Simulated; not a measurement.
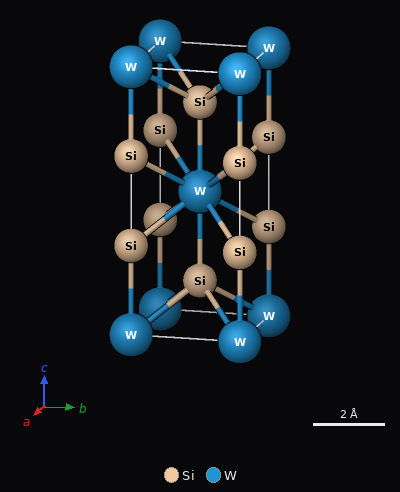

Fig. 1: The input geometry (ball-and-stick view of the cell 2 times as large as that of the calculation, set on its symmetry axes, seen slightly off an axis). An atom can appear more than once, as a periodic image.

# WSi2: single-point calculation

The run: single-point calculation of WSi2 (I4/mmm, 3 atoms in the cell). Method and program: DFT PBE, scalar-relativistic, plane waves, PAW, no spin polarisation.

The structure derives from an entry of the Crystallography Open Database. Figures and captions count atoms from 1; the log counts them from 0 in places.

The input:
```yaml
crystal:
  lattice:
    - [-1.6060005352, 1.6060005352, 3.9400013129]
    - [1.6060005352, -1.6060005352, 3.9400013129]
    - [1.6060005352, 1.6060005352, -3.9400013129]
  atoms:
    - { symbol: Si, position: [0.333, 0.333, 0.0] }
    - { symbol: Si, position: [0.667, 0.667, 0.0] }
    - { symbol: W, position: [0.0, 0.0, 0.0] }
basis:
  ecutwfc: 420
  ecutrho_ratio: 4
kpoints:
  mp_grid: { grid: [10, 10, 10] }
hamiltonian:
  xc: pbe
scf:
  occupations: { method: gaussian, width: 0.05 }
output:
  forces: true
  stress: true
  eigenvalues: true
```

Launch command:
```bash
dft run input.yaml --threads 4 --pin off --max-ram 8192MiB --backend cpu --events-out ev --progress --plain --runs-dir out
```

The program's output:
```
basis.fft_grid_basis auto: the FFT boxes are laid along the combinations [[1, 0, 1], [0, 1, 1], [0, 0, 1]] of the cell's own vectors, 3.212, 3.212 and 4.548 Å long. The dense box has 24×24×32 points. Along the cell's own vectors, as sized, it would have 32×32×32, 1.78 times as many. Of the 16 symmetry operations that the crystal satisfies within crystal.symmetry.tolerance (time reversal apart; of a slab, those that keep its plane) the dense box along the cell's own vectors carries 16, and the one as laid loses 12 of those. basis.fft_grid_basis: typed keeps the cell's own vectors: state it where this run's energies or levels are differenced outside the engine with another run's, or held beside a run that keeps those vectors.
Engine: dft, aarch64-unknown-linux-gnu
Pseudopotentials: kind: paw
Pseudopotential: Si, paw, valence charge 4, recommended cutoff 420 eV (normal), Si.paw
Pseudopotential: W, paw, valence charge 14, recommended cutoff 420 eV (normal), W.paw
Functional definition: PBE
  parameter kappa = 0.804
  parameter beta = 0.06672455060314922
  exchange = pbe_x(kappa = kappa, mu = beta*pi^2/3)
  correlation = pbe_c(beta = beta)
Crystal: 3 atoms, lattice volume = 40.649 Å³
Basis set: ecut = 420 eV, 793 PW (Γ), FFT grids on a1+a3, a2+a3, a3, exchange–correlation on 48×48×64 points (8 copies of the dense FFT grid, shifted against one another)
Bands: 15, of which v1, the nominal top of the filled ones, is band 11 counted from 1 (10 counted from 0)
Symmetry: 16 space group operations
Space group: I4/mmm (ITA 139), of the structure as read, at distance tolerance 3.4e-5 Å
k-points: 102 of 1000
Non-local potential: Si, projectors of the file, l = 0: 2, l = 1: 2, l = 2: 2
Non-local potential: W, projectors of the file, l = 0: 3, l = 1: 2, l = 2: 2, l = 3: 1
PAW form: soft (Blöchl's): semilocal exchange-correlation on the pseudo side does not see the compensation charge
PAW one-centre angular grid: Si, 110 points (default); XC on 64 Gauss nodes
PAW one-centre angular grid: W, 590 points (default); XC on 64 Gauss nodes
Initial density: superposition of atomic densities (neutral atoms: chi_scale 0, normalization atom), corrected by the library's trained network
Initial wavefunctions: pseudopotential atomic-orbital guess
Functional: x = pbe(κ = 0.804, μ = 0.2195149727645171), c = pbe(β = 0.06672455060314922)
SCF iter   1: F=—  HF=-11657.450693 eV  |F-HF|=—  |Δ(HF+E_count)|=         —  Δρ=3.40e-3  dr2=2.15e-3  ethr=1.77e-3  ⟨swp⟩=5.4  Hψ=8979  notcnv=0
preconditioner: auto → Kerker (q_TF=auto, 2.463 Å⁻¹)  [metal: Δε(μ)=0.021 eV  Ē_g=8.079 eV  σ=0.050 eV  W_gap=0.23  n_scr=10 (ndim 8)  ℏωp=21.8 eV  f_vac=0.000  D(μ)=0.87/eV (n_scr^D=2)]
SCF iter   2: F=—  HF=-11657.450987 eV  |F-HF|=—  |Δ(HF+E_count)|=   2.94e-4  Δρ=1.94e-3  dr2=8.35e-4  ethr=9.78e-6  ⟨swp⟩=1.0  Hψ=2350  notcnv=0
SCF iter   3: F=—  HF=-11657.451081 eV  |F-HF|=—  |Δ(HF+E_count)|=   9.43e-5  Δρ=2.01e-4  dr2=1.88e-5  ethr=3.79e-6  ⟨swp⟩=2.3  Hψ=2106  notcnv=0
SCF iter   4: F=—  HF=-11657.451077 eV  |F-HF|=—  |Δ(HF+E_count)|=   4.65e-6  Δρ=8.21e-5  dr2=1.70e-6  ethr=8.54e-8  ⟨swp⟩=2.3  Hψ=2149  notcnv=0
iter 5 did not close the SCF: its close was put off for the readings that it lacked (scf_convergence_deferred on its scf_iter line)
SCF iter   5: F=-11657.451077 eV  HF=-11657.451077 eV  |F-HF|=3.70e-8  |Δ(HF+E_count)|=   7.99e-9  Δρ=1.25e-5  dr2=7.84e-8  ethr=7.74e-9  ⟨swp⟩=2.6  Hψ=2219  notcnv=0
SCF iter   6: F=-11657.451077 eV  HF=-11657.451077 eV  |F-HF|=1.57e-9  |Δ(HF+E_count)|=   7.45e-9  Δρ=2.62e-6  dr2=3.31e-9  ethr=3.57e-10  ⟨swp⟩=2.4  Hψ=5303  notcnv=0
SCF 1 converged in 6 iterations: F = -11657.451077 eV  dr2 = 3.31e-9
  greatest PAW one-centre occupation: 0.999 electrons in one spin orbital (limit 2), on the W atom at site 2 (counted from 0), in its partial waves of l = 0
SCF converged after 6 iterations
Free energy (F): -11657.451077 eV
Harris-Foulkes:  -11657.451077 eV  (|F-HF|=1.57e-9)
Internal energy: -11657.449990 eV  (E = F + TS)
E sigma→0 (E₀):  -11657.450533 eV
Entropy (-TS):   -0.001086 eV (-0.362 meV/atom)
Fermi energy:    16.694714 eV
--- Per-component energies (eV) ---
  E_band       = -82.062499
  E_kinetic    = 540.932165
  E_local      = -949.140300  (includes V_loc(G=0)·N_el)
  E_nonlocal   = 50.590571
  E_hartree    = 372.287531
  E_xc         = -381.818001
  E_vxc        = -338.449838  (∫ρ·V_xc dr)
  E_paw        = -9588.309672  (= ΣΔE_a)
  E_vpaw       = -130.571559  (= ΣTr[D̂ρ^β])
  E_aug_tail   = -0.000065  (compensation charges beyond the density's cutoff)
  E_ewald      = -1701.992220
  E_smearing   = -0.001086  (= −TS)
  E_closure    = -0.000000  (closes the sum)
  Σ components = -11657.451077   (vs F -11657.451077, Δ=0.00e0)
--- Forces (eV/Å), atoms counted from 1 ---
  atom   1  Si     0.00000000     0.00000000     0.21723608
  atom   2  Si    -0.00000000    -0.00000000    -0.21723608
  atom   3  W     -0.00000000     0.00000000    -0.00000000
  max |Σ_I F_I| component: 2.78e-17 eV/Å
--- Stress (GPa, compression-positive) ---
        2.509140      -0.000000       0.000000
       -0.000000       2.509140       0.000000
       -0.000000       0.000000      -0.026072
  P = ⅓ Tr σ = 1.6641 GPa (16.641 kbar)
--- Band table (eV; the first three rows and the last of 102) ---
  k-point 0: bands = ["-57.1390", "-21.4500", "-21.4019", "-21.4019", "2.6017", "9.8575", "12.8176", "13.3852", "13.8179", "13.8179", "17.3421", "19.3462", "19.5461", "19.8549", "19.8549"]
  k-point 1: bands = ["-57.1375", "-21.4460", "-21.4221", "-21.4197", "2.9228", "10.1487", "12.0887", "13.0648", "13.4625", "14.5411", "15.9849", "19.0372", "20.0678", "20.0960", "20.3442"]
  k-point 2: bands = ["-57.1338", "-21.4725", "-21.4663", "-21.4358", "3.8408", "10.7808", "11.3593", "11.7343", "13.7222", "14.0247", "14.8064", "19.3466", "20.3792", "20.4337", "20.6076"]
  k-point 101: bands = ["-57.1389", "-21.4663", "-21.4030", "-21.4030", "4.7725", "5.7443", "12.8726", "14.0335", "15.8167", "15.8167", "16.1550", "16.1550", "17.5148", "20.9772", "21.4807"]
```

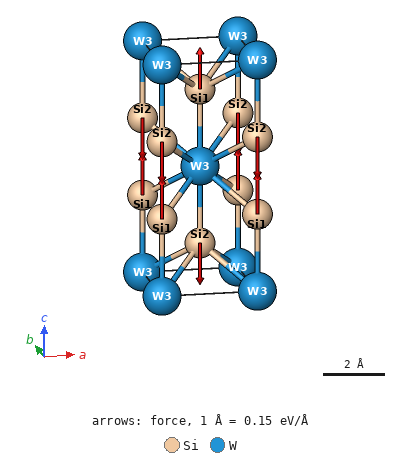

Fig. 2: Forces on the atoms as red arrows (ball-and-stick view of the cell 2 times as large as that of the calculation, set on its symmetry axes, seen slightly off an axis; atoms are numbered from 1 in the order of the input). The largest act on Si1, Si2 (0.22 eV/Å). The geometry is not a stationary point of this energy.

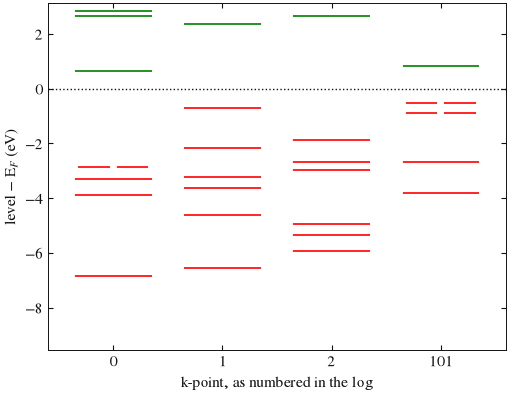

Fig. 3: Kohn–Sham levels near the Fermi level (dotted) at the few k-points that the log prints; levels within 0.02 eV of each other stand side by side. The system is metallic on the full mesh.

Results in brief:

```tsv
quantity	value
outcome	converged
space group (tolerance 0.01 Å)	I4/mmm (139)
electrons treated	22
free energy	−11657.4511 eV
Fermi energy	16.695 eV
gap on the k-point mesh	none (metallic)
pressure	1.66 GPa
largest force (length of the vector)	0.217 eV/Å
hardware	4 threads of Arm Neoverse V1, 24 GiB of memory available, shared host
wall time	0.99 s (CPU time 3.4 s)
peak memory	0.36 GiB
```

Spin–orbit coupling is left out, which matters for W.
